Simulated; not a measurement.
**Run report: Th₂RhSi₃, geometry relaxation**

Th₂RhSi₃ (Imm2, 6 atoms in the cell), computed with DFT PBE, scalar-relativistic, plane waves, PAW, no spin polarisation.

The structure derives from a Materials Project entry. It belongs to a series of runs on one base structure; here: volume 20.607 Å³/atom.

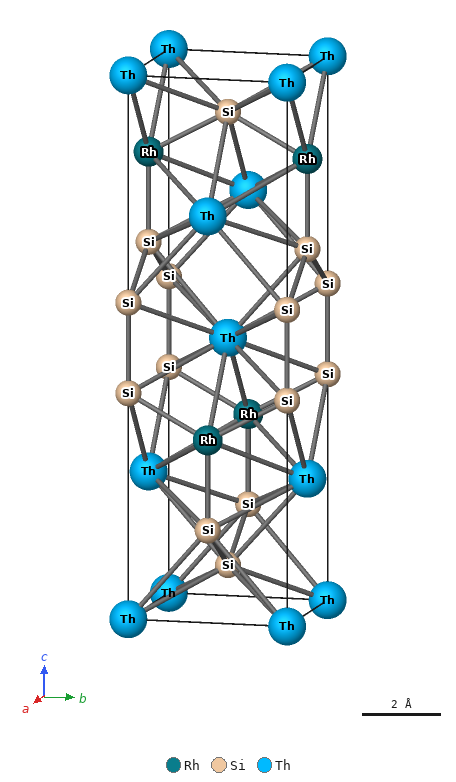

The input geometry (ball-and-stick view of the cell 2 times as large as that of the calculation, set on its symmetry axes, seen slightly off an axis).

## Results in brief

| quantity | value |
| --- | --- |
| outcome | converged |
| space group (tolerance 0.01 Å) | Imm2 (44) |
| electrons treated | 53 |
| free energy | −34783.1802 eV |
| Fermi energy | 14.155 eV |
| gap on the k-point mesh | none (metallic) |
| pressure | 0.01 GPa |
| final volume | 123.64 Å³ |
| largest force (length of the vector) at the end | 0.006 eV/Å |
| final cell | a = 7.719 Å, b = 7.719 Å, c = 7.719 Å, α = 149.34°, β = 148.07°, γ = 44.85° |
| hardware | 8 threads of Arm Neoverse V2, 24 GiB of memory available, shared host |
| wall time | 10 s (CPU time 77 s) |
| peak memory | 0.74 GiB |

## Remarks

Spin–orbit coupling is left out, which matters for Th.

## The input
```yaml
crystal:
  lattice:
    - [-2.0405671933, 2.1230677453, 7.1348722746]
    - [2.0405671933, -2.1230677453, 7.1348722746]
    - [2.0405671933, 2.1230677453, -7.1348722746]
  atoms:
    - { symbol: Rh, position: [0.1645825382, 0.6645825382, 0.5] }
    - { symbol: Si, position: [0.5845968848, 0.5845968848, 0.0] }
    - { symbol: Si, position: [0.3302396622, 0.8302396622, 0.5] }
    - { symbol: Si, position: [0.4178954617, 0.4178954617, 0.0] }
    - { symbol: Th, position: [0.7526326957, 0.2526326957, 0.5] }
    - { symbol: Th, position: [5.1767e-05, 5.1767e-05, 0.0] }
basis:
  ecutwfc: 420
  ecutrho_ratio: 4
kpoints:
  mp_grid: { grid: [8, 8, 8] }
hamiltonian:
  xc: pbe
scf:
  occupations: { method: gaussian, width: 0.05 }
output:
  forces: true
  stress: true
  eigenvalues: true
relax:
  f_tol: 0.01
  max_steps: 40
  cell: { stress_tol: 0.1, fix: [volume] }
```

Run as:
```bash
dft run input.yaml --threads 8 --pin off --max-ram 12288MiB --backend cpu --events-out ev --progress --plain --runs-dir out
```

## What the program printed
```
basis.fft_grid_basis auto: the FFT boxes are laid along the combinations [[1, 0, 1], [0, 1, 1], [0, 0, 1]] of the cell's own vectors, 4.246, 4.081 and 7.719 Å long. The dense box has 30×30×54 points. Along the cell's own vectors, as sized, it would have 54×54×54, 3.24 times as many. Of the 4 symmetry operations that the crystal satisfies within crystal.symmetry.tolerance (time reversal apart; of a slab, those that keep its plane) the dense box along the cell's own vectors carries 4, and the one as laid loses 3 of those. basis.fft_grid_basis: typed keeps the cell's own vectors: state it where this run's energies or levels are differenced outside the engine with another run's, or held beside a run that keeps those vectors.
Engine: dft, aarch64-unknown-linux-gnu
Pseudopotentials: kind: paw
Pseudopotential: Rh, paw, valence charge 17, recommended cutoff 420 eV (normal), Rh.paw
Pseudopotential: Si, paw, valence charge 4, recommended cutoff 420 eV (normal), Si.paw
Pseudopotential: Th, paw, valence charge 12, recommended cutoff 420 eV (normal), Th.paw
Functional definition: PBE
  parameter kappa = 0.804
  parameter beta = 0.06672455060314922
  exchange = pbe_x(kappa = kappa, mu = beta*pi^2/3)
  correlation = pbe_c(beta = beta)
Crystal: 6 atoms, lattice volume = 123.641 Å³
Basis set: ecut = 420 eV, 2403 PW (Γ), FFT grids on a1+a3, a2+a3, a3, exchange–correlation on 60×60×108 points (8 copies of the dense FFT grid, shifted against one another)
Bands: 33, of which v1, the nominal top of the filled ones, is band 27 counted from 1 (26 counted from 0)
Symmetry: 4 space group operations
Space group: Imm2 (ITA 44), of the structure as read, at distance tolerance 5.0e-5 Å
k-points: 95 of 512 (time reversal used)
Non-local potential: Rh, projectors of the file, l = 0: 3, l = 1: 2, l = 2: 2, l = 3: 1
Non-local potential: Si, projectors of the file, l = 0: 2, l = 1: 2, l = 2: 2
Non-local potential: Th, projectors of the file, l = 0: 3, l = 1: 2, l = 2: 2, l = 3: 3
PAW form: soft (Blöchl's): semilocal exchange-correlation on the pseudo side does not see the compensation charge
PAW one-centre angular grid: Rh, 590 points (default); XC on 64 Gauss nodes
PAW one-centre angular grid: Si, 110 points (default); XC on 64 Gauss nodes
PAW one-centre angular grid: Th, 590 points (default); XC on 64 Gauss nodes
Initial density: superposition of atomic densities (neutral atoms: chi_scale 0, normalization atom), corrected by the library's trained network
Initial wavefunctions: pseudopotential atomic-orbital guess
Functional: x = pbe(κ = 0.804, μ = 0.2195149727645171), c = pbe(β = 0.06672455060314922)
SCF iter   1: F=—  HF=-34783.182163 eV  |F-HF|=—  |Δ(HF+E_count)|=         —  Δρ=4.40e-3  dr2=4.13e-2  ethr=1.77e-3  ⟨swp⟩=6.6  Hψ=14171  notcnv=0
preconditioner: auto → Kerker (q_TF=auto, 2.369 Å⁻¹)  [metal: Δε(μ)=0.029 eV  Ē_g=9.102 eV  σ=0.050 eV  W_gap=0.31  n_scr=32 (ndim 8)  ℏωp=21.4 eV  f_vac=0.000  D(μ)=2.13/eV (n_scr^D=12)]
SCF iter   2: F=—  HF=-34783.180983 eV  |F-HF|=—  |Δ(HF+E_count)|=   1.18e-3  Δρ=2.40e-3  dr2=9.85e-3  ethr=7.80e-5  ⟨swp⟩=1.8  Hψ=4077  notcnv=0  defer=28
SCF iter   3: F=—  HF=-34783.180298 eV  |F-HF|=—  |Δ(HF+E_count)|=   6.85e-4  Δρ=7.59e-4  dr2=1.34e-3  ethr=1.86e-5  ⟨swp⟩=2.1  Hψ=4143  notcnv=0  defer=28
SCF iter   4: F=—  HF=-34783.180186 eV  |F-HF|=—  |Δ(HF+E_count)|=   1.12e-4  Δρ=1.92e-4  dr2=9.27e-5  ethr=2.53e-6  ⟨swp⟩=2.3  Hψ=3959  notcnv=0  defer=28
SCF iter   5: F=—  HF=-34783.180184 eV  |F-HF|=—  |Δ(HF+E_count)|=   1.73e-6  Δρ=4.61e-5  dr2=3.47e-6  ethr=1.75e-7  ⟨swp⟩=2.1  Hψ=4154  notcnv=0  defer=40
SCF iter   6: F=—  HF=-34783.180184 eV  |F-HF|=—  |Δ(HF+E_count)|=   1.13e-8  Δρ=1.57e-5  dr2=5.55e-7  ethr=6.55e-9  ⟨swp⟩=2.1  Hψ=4639  notcnv=0  defer=48
SCF iter   7: F=-34783.180184 eV  HF=-34783.180184 eV  |F-HF|=7.23e-9  |Δ(HF+E_count)|=   3.92e-8  Δρ=2.10e-6  dr2=1.17e-8  ethr=1.89e-10  ⟨swp⟩=12.1  Hψ=14453  notcnv=0
SCF 1 converged in 7 iterations: F = -34783.180184 eV  dr2 = 1.17e-8
  greatest PAW one-centre occupation: 1.000 electrons in one spin orbital (limit 2), on the Rh atom at site 0 (counted from 0), in its partial waves of l = 0
relax step   1: F+E_penalty+E_count = -34783.18018385 eV  Δ(F+E_penalty+E_count) = +0.000e0 eV  max|allowed force component| = 6.223e-3 eV/Å  Δτ_max = 0.0000 Å  P = +0.010 GPa  Ω = 123.641 Å³  fix = [volume]  reactions: volume +0.010 GPa  (7 SCF iters, dr2 threshold 1.00e-7 eV, accepted)
Initial density: handed on by an earlier stage of this run
Initial wavefunctions: pseudopotential atomic-orbital guess (no wavefunctions were taken with the density)
iter 1 solved again at ethr=2.29e-6 eV; its pass at ethr=3.10e-3 eV (dr2=1.21e-3 eV) is discarded
SCF iter   1: F=—  HF=-34783.180174 eV  |F-HF|=—  |Δ(HF+E_count)|=         —  Δρ=2.61e-6  dr2=1.44e-8  ethr=2.29e-6  ⟨swp⟩=3.1  Hψ=21831  notcnv=0
eigensolver tolerance schedule: the retry pair's looser diagonalisation over-reported the residual by 84294.20 of it (diagonalisation noise at an unbounded share of the residual, at the tolerance the schedule requests for it); recorded, not acted on — ethr = c·dr2/N_el stays at c = 1.0e-1
preconditioner: auto → Kerker (q_TF=auto, 2.369 Å⁻¹)  [metal: Δε(μ)=0.006 eV  Ē_g=9.105 eV  σ=0.050 eV  W_gap=0.06  n_scr=32 (ndim 8)  ℏωp=21.4 eV  f_vac=0.000  D(μ)=2.69/eV (n_scr^D=16)]
SCF iter   2: F=—  HF=-34783.180184 eV  |F-HF|=—  |Δ(HF+E_count)|=   1.01e-5  Δρ=1.45e-6  dr2=4.66e-9  ethr=2.71e-11  ⟨swp⟩=4.0  Hψ=8796  notcnv=0
SCF iter   3: F=—  HF=-34783.180184 eV  |F-HF|=—  |Δ(HF+E_count)|=  3.64e-11  Δρ=6.15e-7  dr2=7.28e-10  ethr=8.80e-12  ⟨swp⟩=1.2  Hψ=3235  notcnv=0
iter 4 did not close the SCF: its close was put off for the readings that it lacked (scf_convergence_deferred on its scf_iter line)
SCF iter   4: F=-34783.180184 eV  HF=-34783.180184 eV  |F-HF|=2.18e-11  |Δ(HF+E_count)|=  2.91e-11  Δρ=2.03e-7  dr2=5.76e-11  ethr=1.37e-12  ⟨swp⟩=2.4  Hψ=4259  notcnv=0
iter 5 did not close the SCF: its close was put off for the readings that it lacked (scf_convergence_deferred on its scf_iter line)
SCF iter   5: F=-34783.180184 eV  HF=-34783.180184 eV  |F-HF|=2.18e-11  |Δ(HF+E_count)|=    0.00e0  Δρ=1.21e-7  dr2=1.74e-11  ethr=1.00e-12  ⟨swp⟩=1.0  Hψ=3135  notcnv=0
iter 6 did not close the SCF: its close was put off for the readings that it lacked (scf_convergence_deferred on its scf_iter line)
SCF iter   6: F=-34783.180184 eV  HF=-34783.180184 eV  |F-HF|=0.00e0  |Δ(HF+E_count)|=  7.28e-12  Δρ=4.53e-8  dr2=2.32e-12  ethr=1.00e-12  ⟨swp⟩=1.0  Hψ=3135  notcnv=0
iter 7 did not close the SCF: its close was put off for the readings that it lacked (scf_convergence_deferred on its scf_iter line)
SCF iter   7: F=-34783.180184 eV  HF=-34783.180184 eV  |F-HF|=7.28e-12  |Δ(HF+E_count)|=    0.00e0  Δρ=1.95e-8  dr2=3.76e-13  ethr=1.00e-12  ⟨swp⟩=1.0  Hψ=3135  notcnv=0
SCF iter   8: F=-34783.180184 eV  HF=-34783.180184 eV  |F-HF|=0.00e0  |Δ(HF+E_count)|=    0.00e0  Δρ=7.67e-9  dr2=9.53e-14  ethr=1.00e-12  ⟨swp⟩=2.8  Hψ=8720  notcnv=0
SCF 2 converged in 8 iterations: F = -34783.180184 eV  dr2 = 9.53e-14
relax step   2: F+E_penalty+E_count = -34783.18018386 eV  Δ(F+E_penalty+E_count) = -6.570e-9 eV  max|allowed force component| = 6.143e-3 eV/Å  Δτ_max = 0.0000 Å  P = +0.010 GPa  Ω = 123.641 Å³  fix = [volume]  reactions: volume +0.010 GPa  stress off target by 3.24e-2 GPa on what of the cell is left free  SCF on the basis re-selected at this cell (its energy is not comparable with the rows above)  (8 SCF iters)
```

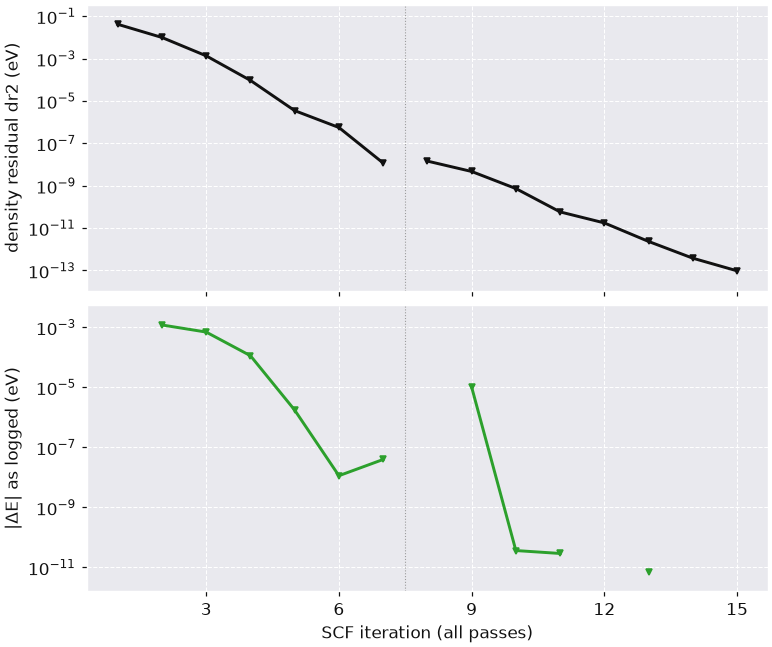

Convergence of the self-consistent field: density residual dr2 and size of the energy change against the SCF iteration. The dotted lines part the SCF passes of the relaxation: geometry steps, rejected trials and re-solves on a re-selected basis. The passes take 7 and 8 iterations.

```
basis re-selected at this cell: Δ(F+E_penalty+E_count) = -6.570e-9 eV, ΔP = +0.000 GPa vs the last step (what re-selecting the basis moved, of the pressure what is left beyond the Pulay correction that the steps carried, after the strain that the cell walked since its last selection, with what the two solves' SCF thresholds leave and, on support functions, any second-order correction that the steps lacked; it is no measure of the basis error at this ecutwfc). This SCF's stress stands 3.24e-2 GPa from its target on what of the cell is left free (relax.cell.stress_tol is 1.00e-1 GPa) and its largest allowed force component is 6.14e-3 eV/Å (relax.f_tol is 1.00e-2 eV/Å): within both
SCF converged after 8 iterations
Free energy (F): -34783.180184 eV
Harris-Foulkes:  -34783.180184 eV  (|F-HF|=0.00e0)
Internal energy: -34783.176819 eV  (E = F + TS)
E sigma→0 (E₀):  -34783.178501 eV
Entropy (-TS):   -0.003365 eV (-0.561 meV/atom)
Fermi energy:    14.154976 eV
--- Per-component energies (eV) ---
  E_band       = -159.103656
  E_kinetic    = 1151.023221
  E_local      = -3678.595733  (includes V_loc(G=0)·N_el)
  E_nonlocal   = 747.394830
  E_hartree    = 1385.950246
  E_xc         = -1169.096979
  E_vxc        = -779.139751  (∫ρ·V_xc dr)
  E_paw        = -29222.294416  (= ΣΔE_a)
  E_vpaw       = -371.687644  (= ΣTr[D̂ρ^β])
  E_aug_tail   = 0.000911  (compensation charges beyond the density's cutoff)
  E_ewald      = -3997.558897
  E_smearing   = -0.003365  (= −TS)
  E_closure    = 0.000000  (closes the sum)
  Σ components = -34783.180184   (vs F -34783.180184, Δ=0.00e0)
--- Forces (eV/Å), atoms counted from 1 ---
  atom   1  Rh     0.00000000     0.00000000    -0.00016312
  atom   2  Si     0.00000000    -0.00000000    -0.00535391
  atom   3  Si     0.00000000     0.00000000     0.00546914
  atom   4  Si     0.00000000    -0.00000000     0.00143029
  atom   5  Th     0.00000000     0.00000000     0.00476038
  atom   6  Th     0.00000000    -0.00000000    -0.00614282
  max |Σ_I F_I| component: 3.04e-8 eV/Å
--- Stress (GPa, compression-positive) ---
       -0.021180      -0.000000      -0.000000
       -0.000000       0.008619       0.000000
       -0.000000       0.000000       0.042249
  P = ⅓ Tr σ = 0.0099 GPa (0.099 kbar)
--- Band table (eV; the first three rows and the last of 95) ---
  k-point 0: bands = ["-64.1531", "-32.1852", "-32.1136", "-31.9537", "-25.3086", "-25.2729", "-3.7182", "-3.2046", "-3.1814", "-3.1222", "-3.0605", "-3.0260", "3.1995", "5.9705", "7.5677", "9.9863", "10.4197", "10.7915", "10.9004", "11.4376", "11.4956", "11.6977", "12.1492", "13.0199", "13.3466", "13.6103", "13.6283", "14.8432", "15.1341", "15.4969", "15.4976", "15.7571", "16.0421"]
  k-point 1: bands = ["-64.1531", "-32.1850", "-32.1140", "-31.9542", "-25.3039", "-25.2703", "-3.6692", "-3.2763", "-3.2424", "-3.2007", "-3.1449", "-3.0169", "3.5499", "6.0461", "7.7596", "9.7533", "10.1982", "10.2511", "10.8275", "11.2280", "11.5478", "11.8624", "12.4607", "13.0629", "13.3666", "13.5520", "13.7208", "14.7702", "14.7966", "15.3268", "15.7806", "15.8624", "16.1034"]
  k-point 2: bands = ["-64.1531", "-32.1846", "-32.1148", "-31.9553", "-25.2930", "-25.2640", "-3.5650", "-3.4249", "-3.3723", "-3.3476", "-3.2888", "-3.0320", "4.2494", "6.0513", "7.6904", "9.5201", "9.8403", "10.3440", "10.5794", "11.2355", "11.5005", "11.9069", "11.9651", "12.7605", "13.3836", "13.6104", "14.6536", "14.7472", "15.0347", "15.2489", "15.5339", "16.1222", "16.2707"]
  k-point 94: bands = ["-64.1531", "-32.1852", "-32.1136", "-31.9537", "-25.3024", "-25.2792", "-3.4775", "-3.3117", "-3.2573", "-3.1467", "-3.1271", "-3.0352", "3.5944", "5.1264", "8.3799", "10.1695", "10.3350", "10.5529", "10.6115", "11.4987", "11.6563", "11.7146", "11.8011", "12.4774", "13.5357", "13.6523", "13.9622", "15.1028", "15.1797", "15.2216", "15.7262", "16.0356", "16.1378"]
--- Relaxed structure (1 steps of the walk, 1 accepted, 1 SCFs on fresh bases) ---
  F+E_penalty+E_count = -34783.18018386 eV   max|allowed force component| = 6.143e-3 eV/Å   (the final SCF, on the basis selected at the relaxed cell)
  cell:  # Å, volume = 123.6406 Å³
    - [-2.0405671933, 2.1230677453, 7.1348722746]
    - [2.0405671933, -2.1230677453, 7.1348722746]
    - [2.0405671933, 2.1230677453, -7.1348722746]
  atoms:
    - { symbol: Rh, position: [0.16458253820000002, 0.6645825382, 0.5] }
    - { symbol: Si, position: [0.5845968848, 0.5845968848, 0.0] }
    - { symbol: Si, position: [0.3302396622000001, 0.8302396622000001, 0.5] }
    - { symbol: Si, position: [0.4178954617000001, 0.4178954617000001, 0.0] }
    - { symbol: Th, position: [0.7526326957, 0.25263269570000013, 0.5] }
    - { symbol: Th, position: [5.176700000000001e-5, 5.176700000000001e-5, 0.0] }
```

## Trajectory as extended XYZ (Å, eV, eV/Å), 2 frames, from step=1 to step=2
```
6
Lattice="-2.0406 2.1231 7.1349 2.0406 -2.1231 7.1349 2.0406 2.1231 -7.1349" Properties=species:S:1:pos:R:3:forces:R:3 step=1 energy=-34783.18018 pressure_GPa=0.01
Rh    2.0406    0.0000    2.3486    0.0000   0.0000  -0.0002
Si    0.0000    0.0000    8.3420    0.0000   0.0000  -0.0054
Si    2.0406    0.0000    4.7124    0.0000   0.0000   0.0055
Si    0.0000    0.0000    5.9633    0.0000   0.0000   0.0014
Th    0.0000    2.1231    3.6050    0.0000   0.0000   0.0048
Th    0.0000    0.0000    0.0007    0.0000   0.0000  -0.0062
6
Lattice="-2.0406 2.1231 7.1349 2.0406 -2.1231 7.1349 2.0406 2.1231 -7.1349" Properties=species:S:1:pos:R:3:forces:R:3 step=2 energy=-34783.18018 pressure_GPa=0.01
Rh    2.0406    0.0000    2.3486    0.0000   0.0000  -0.0002
Si    0.0000    0.0000    8.3420    0.0000   0.0000  -0.0054
Si    2.0406    0.0000    4.7124    0.0000   0.0000   0.0055
Si    0.0000    0.0000    5.9633    0.0000   0.0000   0.0014
Th    0.0000    2.1231    3.6050    0.0000   0.0000   0.0048
Th    0.0000    0.0000    0.0007    0.0000   0.0000  -0.0061
```

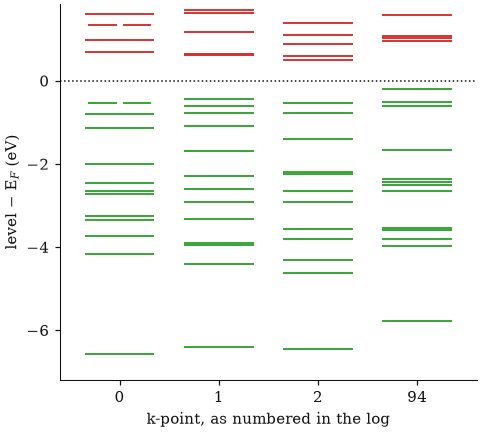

Kohn–Sham levels near the Fermi level (dotted) at the few k-points that the log prints; levels within 0.02 eV of each other stand side by side. The system is metallic on the full mesh.
